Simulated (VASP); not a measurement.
# ZrGeSe: which input changes matter, part 4 of 4

Aim: change the input of a sound run on ZrGeSe piece by piece and see what each change does. All runs use r2SCAN. The start is a cell from a database of measured crystal structures.

VASP 6.6.1, plane waves and PAW; the level of theory is named at each step.

So far. Step 5 (Self-consistent run (r2SCAN), changed input): Against the reference run the energy at zero smearing moves by -0.12 meV an atom and the pressure by -0.01 GPa. Step 6 (Full relaxation (r2SCAN), changed input): It ends with a largest force of 0.010 eV/Å and a pressure of -0.02 GPa.

The database entry behind the starting cell differs from later determinations by our own check (about 0.4 % short), so it need not match the best structure at ambient conditions.

**8. A single point (r2SCAN), changed input**

Level of this step: r2SCAN; plane waves and PAW (Zr_sv, Ge_d, Se) (VASP).

A single point gives energy, forces and stress at these settings. Some settings are moved from the usual, to see what they do.

Input file INCAR:

```
SYSTEM = ZrGeSe
PREC = Accurate
ENCUT = 410
EDIFF = 1E-06
NELM = 100
ISMEAR = -1
SIGMA = 0.05
LREAL = .FALSE.
ALGO = Normal
METAGGA = R2SCAN
LASPH = .TRUE.
NBANDS = 44
LORBIT = 11
LWAVE = .FALSE.
LCHARG = .FALSE.
KPAR = 4
ISIF = 2
```

Input file POSCAR:

```
ZrGeSe
1.0
    3.6900000000      0.0000000000      0.0000000000
    0.0000000000      3.6900000000      0.0000000000
    0.0000000000      0.0000000000      8.2400000000
Zr Ge Se
2 2 2
Direct
    0.0000000000      0.5000000000      0.2680000000
    0.5000000000      0.0000000000      0.7320000000
    0.0000000000      0.0000000000      0.0000000000
    0.5000000000      0.5000000000      0.0000000000
    0.0000000000      0.5000000000      0.6180000000
    0.5000000000      0.0000000000      0.3820000000
```

Input file KPOINTS:

```
Automatic mesh
0
Monkhorst-Pack
6 6 3
0 0 0
```

Potentials, in the order of the species: Zr_sv, Ge_d and Se (PBE family, release 64).

The run is started by

```
$ mpirun -np 4 vasp_std
```

What it wrote:

```text
[... set-up lines as in an earlier step ...]
 entering main loop
       N       E                     dE             d eps       ncg     rms          rms(c)
DAV:   1     0.620011664982E+03    0.62001E+03   -0.26637E+04  1376   0.264E+03
DAV:   2    -0.200483806345E+01   -0.62202E+03   -0.58758E+03  1088   0.782E+02
DAV:   3    -0.116289997532E+03   -0.11429E+03   -0.10998E+03  1388   0.186E+02
DAV:   4    -0.126704077428E+03   -0.10414E+02   -0.10233E+02  1632   0.553E+01
DAV:   5    -0.127146519174E+03   -0.44244E+00   -0.44134E+00  1568   0.101E+01    0.215E+01
DAV:   6    -0.108685287414E+03    0.18461E+02   -0.91914E+00  1772   0.310E+01    0.649E+00
DAV:   7    -0.108856092818E+03   -0.17081E+00   -0.16131E+00  1304   0.672E+00    0.243E+00
DAV:   8    -0.108890271267E+03   -0.34178E-01   -0.10518E-01  1476   0.274E+00    0.966E-01
DAV:   9    -0.108893390790E+03   -0.31195E-02   -0.17152E-02  1416   0.876E-01    0.208E-01
DAV:  10    -0.108894459082E+03   -0.10683E-02   -0.25050E-03  1460   0.322E-01    0.133E-01
DAV:  11    -0.108894733891E+03   -0.27481E-03   -0.35743E-04  1360   0.118E-01    0.229E-02
DAV:  12    -0.108894743574E+03   -0.96831E-05   -0.36587E-05  1320   0.440E-02    0.997E-03
DAV:  13    -0.108894742132E+03    0.14423E-05   -0.47722E-06  1200   0.161E-02    0.341E-03
DAV:  14    -0.108894741799E+03    0.33250E-06   -0.37539E-07   672   0.502E-03
   1 F= -.10889474E+03 E0= -.10889406E+03  d E =-.136873E-02
```

The job ended after 42 s (4 MPI ranks of Intel Xeon Platinum 8259CL at 2.50GHz (Skylake/Cascade Lake), shared host; peak memory 0.78 GiB).

From OUTCAR (step 8):

```text
   k-points           NKPTS =     12   k-points in BZ     NKDIM =     12   number of bands    NBANDS=     44

   NELECT =      64.0000    total number of electrons

 E-fermi :   8.7538

 k-point     1 :       0.0833    0.0833    0.0000
  band No.  band energies     occupation
    ...
     28       6.0698      2.00000
     29       6.1772      2.00000
     30       7.0192      2.00000
     31       7.3075      2.00000
     32       7.7859      2.00000
     33       9.3002      0.00004
     34       9.4504      0.00000
     35       9.5935      0.00000
     36      10.0891      0.00000
     37      10.2757      0.00000
    ...

  Total        2.6383484      2.6383484      1.2660075      0.0000000      0.0000000      0.0000000
  in kB       37.6758260     37.6758260     18.0786886      0.0000000      0.0000000      0.0000000
  external PRESSURE =      31.1434469 kB  Pullay stress =       0.0000000 kB

 POSITION                                       TOTAL-FORCE (eV/Angst)
 -----------------------------------------------------------------------------------
      0.00000      1.84500      2.20832         0.000000      0.000000     -0.661984
      1.84500      0.00000      6.03168        -0.000000      0.000000      0.661984
      0.00000      0.00000      0.00000         0.000000      0.000000      0.000000
      1.84500      1.84500      0.00000         0.000000     -0.000000      0.000000
      0.00000      1.84500      5.09232        -0.000000      0.000000      0.198952
      1.84500      0.00000      3.14768         0.000000     -0.000000     -0.198952
 -----------------------------------------------------------------------------------
    total drift:                                0.000000     -0.000000     -0.000000

  FREE ENERGIE OF THE ION-ELECTRON SYSTEM (eV)
  ---------------------------------------------------
  free  energy   TOTEN  =      -108.8947417992 eV

  energy  without entropy=     -108.8933730651  energy(sigma->0) =     -108.89405743

[... 7 parts as in an earlier step ...]

[... 9 further parts left out ...]
```

At this level the cell is under a pressure of 3.1 GPa, so at these settings it is away from equilibrium.

This step gave:

```
bands                          : 44
irreducible k-points           : 12
free energy (TOTEN)            : -108.8947 eV
energy at zero smearing        : -108.8941 eV
Fermi energy                   : 8.754 eV
pressure                       : 3.114 GPa
valence top at k               : 0.25, 0.08333, 0.3333
conduction bottom at k         : 0.25, 0.08333, 0.3333
least direct gap at k          : 0.25, 0.08333, 0.3333
gap on the k-mesh              : 0.4980 eV
least direct gap on the k-mesh : 0.4980 eV
```

Force by atom:

| atom | x (eV/Å) | y (eV/Å) | z (eV/Å) | size |
| --- | --- | --- | --- | --- |
| Zr1 | 0.000 | 0.000 | -0.662 | 0.662 |
| Zr2 | 0.000 | 0.000 | 0.662 | 0.662 |
| Ge3 | 0.000 | 0.000 | 0.000 | 0.000 |
| Ge4 | 0.000 | 0.000 | 0.000 | 0.000 |
| Se5 | 0.000 | 0.000 | 0.199 | 0.199 |
| Se6 | 0.000 | 0.000 | -0.199 | 0.199 |

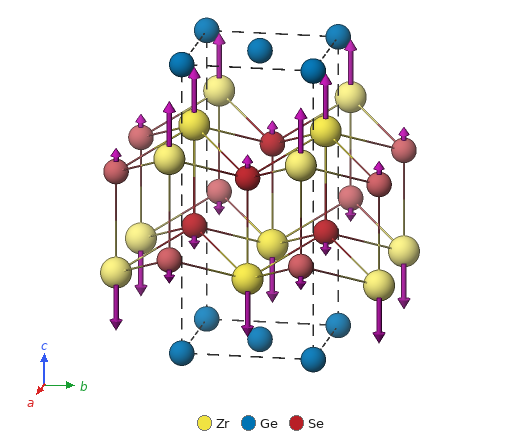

Force as arrows, the longest 0.662 eV/Å. Some periodic images of atoms are drawn too.

Against the reference run the energy at zero smearing moves by -1.14 meV an atom and the pressure by -0.14 GPa.

**9. Full relaxation (r2SCAN)**

Properties are meant for the cell that this level of theory prefers, so cell and atoms are relaxed first (ISIF = 3) until forces and stress are small; EDIFFG sets the threshold.

INCAR: that of step 8 with these lines changed.

```diff
@@ -11,3 +11,3 @@
 LASPH = .TRUE.
-NBANDS = 44
+NBANDS = 39
 LORBIT = 11
@@ -16,2 +16,5 @@
 KPAR = 4
-ISIF = 2
+IBRION = 2
+NSW = 60
+ISIF = 3
+EDIFFG = -0.01
```

POSCAR is that of step 8.

Input file KPOINTS:

```
Automatic mesh
0
Gamma
6 6 3
0 0 0
```

The run is started by

```
$ mpirun -np 4 vasp_std
```

What it wrote:

```text
[... set-up lines as in an earlier step ...]
 entering main loop
       N       E                     dE             d eps       ncg     rms          rms(c)
[... 13 cycles as in an earlier step ...]
   1 F= -.10889065E+03 E0= -.10888721E+03  d E =-.108891E+03
 curvature:   0.00 expect dE= 0.000E+00 dE for cont linesearch  0.000E+00
 trial: gam= 0.00000 g(F)=  0.413E-01 g(S)=  0.134E+00 ort = 0.000E+00 (trialstep = 0.100E+01)
 search vector abs. value=  0.175E+00
 bond charge predicted
       N       E                     dE             d eps       ncg     rms          rms(c)
DAV:   1    -0.110188583087E+03   -0.12979E+01   -0.42626E+01  1900   0.664E+01    0.846E+00
DAV:   2    -0.109264335083E+03    0.92425E+00   -0.29489E+00  2033   0.150E+01    0.386E+00
DAV:   3    -0.108930941724E+03    0.33339E+00   -0.78629E-01  2151   0.834E+00    0.133E+00
DAV:   4    -0.108922153152E+03    0.87886E-02   -0.13016E-01  2422   0.190E+00    0.657E-01
DAV:   5    -0.108919448458E+03    0.27047E-02   -0.15968E-02  2425   0.804E-01    0.448E-01
DAV:   6    -0.108919119101E+03    0.32936E-03   -0.52725E-03  2121   0.550E-01    0.590E-02
DAV:   7    -0.108919162735E+03   -0.43633E-04   -0.24671E-04  2013   0.116E-01    0.293E-02
DAV:   8    -0.108919187005E+03   -0.24270E-04   -0.23630E-05  2504   0.252E-02    0.157E-02
DAV:   9    -0.108919186982E+03    0.23228E-07   -0.77442E-06  1649   0.172E-02
   2 F= -.10891919E+03 E0= -.10891655E+03  d E =-.285370E-01
[... from here on, the cycles between the ionic steps are left out ...]
   3 F= -.10894156E+03 E0= -.10893864E+03  d E =-.509061E-01
   4 F= -.10895450E+03 E0= -.10895181E+03  d E =-.129461E-01
   5 F= -.10895546E+03 E0= -.10895290E+03  d E =-.139051E-01
   6 F= -.10895991E+03 E0= -.10895724E+03  d E =-.445076E-02
   7 F= -.10896109E+03 E0= -.10895833E+03  d E =-.562445E-02
   8 F= -.10896108E+03 E0= -.10895833E+03  d E =-.562334E-02
   9 F= -.10896108E+03 E0= -.10895834E+03  d E =0.365714E-05
 trial-energy change:    0.000004  1 .order    0.000028   -0.000063    0.000120
 step:   0.6353(harm=  0.4023)  dis= 0.00053  next Energy=  -108.961106 (dE=-0.212E-04)
 bond charge predicted
       N       E                     dE             d eps       ncg     rms          rms(c)
DAV:   1    -0.108961165239E+03   -0.84070E-04   -0.40056E-03  1898   0.563E-01    0.702E-02
DAV:   2    -0.108961123418E+03    0.41821E-04   -0.25911E-04  2038   0.143E-01    0.323E-02
DAV:   3    -0.108961100284E+03    0.23134E-04   -0.53912E-05  2375   0.600E-02    0.119E-02
DAV:   4    -0.108961099333E+03    0.95085E-06   -0.55342E-06  1733   0.118E-02
  10 F= -.10896110E+03 E0= -.10895835E+03  d E =-.147948E-04
 curvature:  -0.28 expect dE=-0.350E-05 dE for cont linesearch -0.703E-06
 trial: gam=-0.19876 g(F)=  0.122E-05 g(S)=  0.113E-04 ort = 0.145E-04 (trialstep = 0.106E+01)
 search vector abs. value=  0.100E-04
 reached required accuracy - stopping structural energy minimisation
```

Elapsed: 4.9 min, on 4 MPI ranks; peak memory 0.87 GiB; 18 min of CPU time.

From OUTCAR (step 9):

```text
   NELECT =      64.0000    total number of electrons

 E-fermi :   8.3642

 k-point     1 :       0.0000    0.0000    0.0000
  band No.  band energies     occupation
    ...
     29       6.2001      2.00000
     30       6.4140      2.00000
     31       6.4140      2.00000
     32       7.4630      2.00000
     33       8.3736      0.90683
     34       8.8717      0.00008
     35       9.6203      0.00000
     36       9.7289      0.00000
     37       9.7289      0.00000
     38       9.7563      0.00000
    ...

  Total        0.0011282      0.0011282     -0.0374138      0.0000000      0.0000000      0.0000000
  in kB        0.0156453      0.0156453     -0.5188427      0.0000000      0.0000000      0.0000000
  external PRESSURE =      -0.1625174 kB  Pullay stress =       0.0000000 kB

 POSITION                                       TOTAL-FORCE (eV/Angst)
 -----------------------------------------------------------------------------------
     -0.00000      1.86173      2.17882         0.000000      0.000000     -0.003500
      1.86173      0.00000      6.15444        -0.000000      0.000000      0.003500
      0.00000      0.00000      0.00000        -0.000000      0.000000      0.000000
      1.86173      1.86173      0.00000         0.000000     -0.000000      0.000000
     -0.00000      1.86173      5.19041         0.000000      0.000000     -0.000642
      1.86173      0.00000      3.14285        -0.000000     -0.000000      0.000642
 -----------------------------------------------------------------------------------
    total drift:                                0.000000     -0.000000     -0.000000

  FREE ENERGIE OF THE ION-ELECTRON SYSTEM (eV)
  ---------------------------------------------------
  free  energy   TOTEN  =      -108.9610993334 eV

  energy  without entropy=     -108.9556091595  energy(sigma->0) =     -108.95835425

[... 9 parts as in an earlier step ...]

[... 9 further parts left out ...]
```

Step by step:

| step | energy less that of the first step (eV) | largest force (eV/Å) | pressure (GPa) | volume (Å³) |
| --- | --- | --- | --- | --- |
| 1 | 0.0000 | 0.6223 | 3.25 | 112.20 |
| 2 | -0.0285 | 0.2291 | -3.02 | 118.46 |
| 3 | -0.0509 | 0.3494 | -0.68 | 115.89 |
| 4 | -0.0639 | 0.1561 | -0.08 | 115.40 |
| 5 | -0.0648 | 0.1348 | 0.19 | 115.22 |
| 6 | -0.0693 | 0.0614 | 0.08 | 115.42 |
| 7 | -0.0704 | 0.0100 | -0.02 | 115.59 |
| 8 | -0.0704 | 0.0107 | -0.05 | 115.59 |
| 9 | -0.0704 | 0.0042 | 0.15 | 115.48 |
| 10 | -0.0704 | 0.0035 | -0.02 | 115.53 |

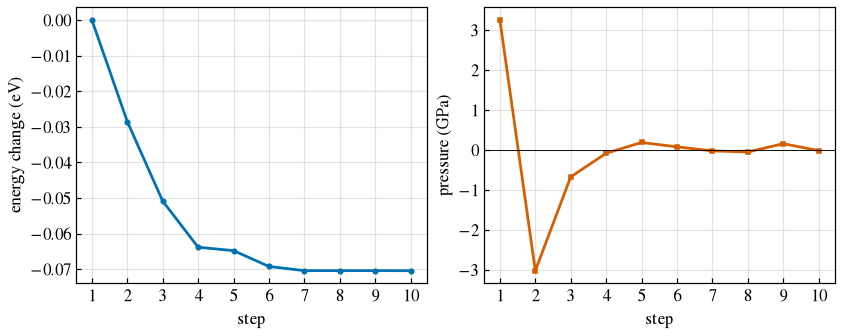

Energy and pressure along the relaxation.

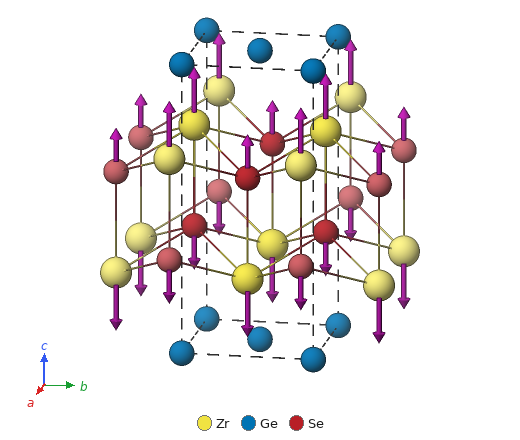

Displacements in the relaxation, exaggerated, measured against the changing cell; the longest in the cell stands for 0.05 Å. Some periodic images of atoms are drawn too.

| conventional cell, symmetrised | before | after | change |
| --- | --- | --- | --- |
| a (Å) | 3.690 | 3.723 | +0.9 % |
| b (Å) | 3.690 | 3.723 | +0.9 % |
| c (Å) | 8.240 | 8.333 | +1.1 % |
| volume (Å³/atom) | 18.70 | 19.26 | +3.0 % |

The atoms that moved most (Å, as changes of fractional coordinates times the final cell):

| atom | dx | dy | dz | length |
| --- | --- | --- | --- | --- |
| Zr1 | 0.000 | 0.000 | -0.054 | 0.054 |
| Zr2 | 0.000 | 0.000 | 0.054 | 0.054 |
| Se6 | 0.000 | 0.000 | -0.040 | 0.040 |
| Se5 | 0.000 | 0.000 | 0.040 | 0.040 |

The relaxed structure:

```xyz
6
Lattice="3.7235 0.0000 0.0000 0.0000 3.7235 0.0000 0.0000 0.0000 8.3333" Properties=species:S:1:pos:R:3 pbc="T T T"
Zr    0.0000    1.8617    2.1788
Zr    1.8617    0.0000    6.1544
Ge    0.0000    0.0000    0.0000
Ge    1.8617    1.8617    0.0000
Se    0.0000    1.8617    5.1904
Se    1.8617    0.0000    3.1428
```

This step gave:

| Property | Result |
| --- | --- |
| bands | 39 |
| irreducible k-points | 20 |
| free energy (TOTEN) | -108.9611 eV |
| energy at zero smearing | -108.9584 eV |
| Fermi energy | 8.364 eV |
| pressure | -0.01625 GPa |
| valence top at k | 0.1667, 0.1667, 0.3333 |
| conduction bottom at k | 0, 0, 0 |
| least direct gap at k | 0.1667, 0.1667, 0.3333 |
| SCF cycles over all ionic steps | 73 |
| gap on the k-mesh | 0.1086 eV |
| least direct gap on the k-mesh | 0.2305 eV |

It ends with a largest force of 0.004 eV/Å and a pressure of -0.02 GPa.

**10. Side by side**

| changed | job | ended | energy (meV/atom) | pressure (GPa) | volume (%) |
| --- | --- | --- | --- | --- | --- |
| PREC = Medium, ALGO = All | single point | converged | -0.04 | +0.16 | - |
| ISPIN = 2, MAGMOM = 1.0 1.0 1.0 1.0 1.0 | single point | refused | - | - | - |
| LREAL = Auto, NBANDS = 44 | single point | converged, with a warning or advice | -0.12 | -0.01 | - |
| LMAXMIX = 4, EDIFFG = -0.02 | relaxation | converged | - | - | +0.0 |
| ISMEAR = 1, SIGMA = 5.0 | relaxation | timeout | - | - | - |
| shifted = True, NBANDS = 44 | single point | converged | -1.14 | -0.14 | - |

**11. Results**

| Quantity | Value |
| --- | --- |
| PREC = Medium, ALGO = All (single point) | converged, -0.04 meV/atom |
| ISPIN = 2, MAGMOM = 1.0 1.0 1.0 1.0 1.0 (single point) | refused |
| LREAL = Auto, NBANDS = 44 (single point) | converged, with a warning or advice, -0.12 meV/atom |
| LMAXMIX = 4, EDIFFG = -0.02 (relaxation) | converged, volume +0.0 % |
| ISMEAR = 1, SIGMA = 5.0 (relaxation) | timeout |
| shifted = True, NBANDS = 44 (single point) | converged, -1.14 meV/atom |

Changes that show themselves, by a stop, a warning or no convergence: ISPIN = 2, MAGMOM = 1.0 1.0 1.0 1.0 1.0; LREAL = Auto, NBANDS = 44; ISMEAR = 1, SIGMA = 5.0 (where several settings stand together, the step names the one at fault, if it is known). Changes with no effect beyond 1 meV an atom and 0.1 GPa here: LREAL = Auto, NBANDS = 44. Differences of single points are from the reference run, and of volumes from the sound relaxation.

[Lines on the potential files, build, host, timing and source positions are cut from VASP's logs without a mark.]

[Logs are printed without paths, hosts, clocks, repeated set-up lines and the standing remarks that a program may print on its own settings, such as how far it seeks lower states.]

[Hosts, paths, dates, database ids (printed as entryN), source tags and the programs' standing remarks are cut or masked in the printed files.]

[A measured line is paired with the nearest computed mode of its activity, which favours agreement.]

[In band tables of VASP the shares of atoms and orbitals are scaled to a sum of 1 inside the atoms' spheres.]
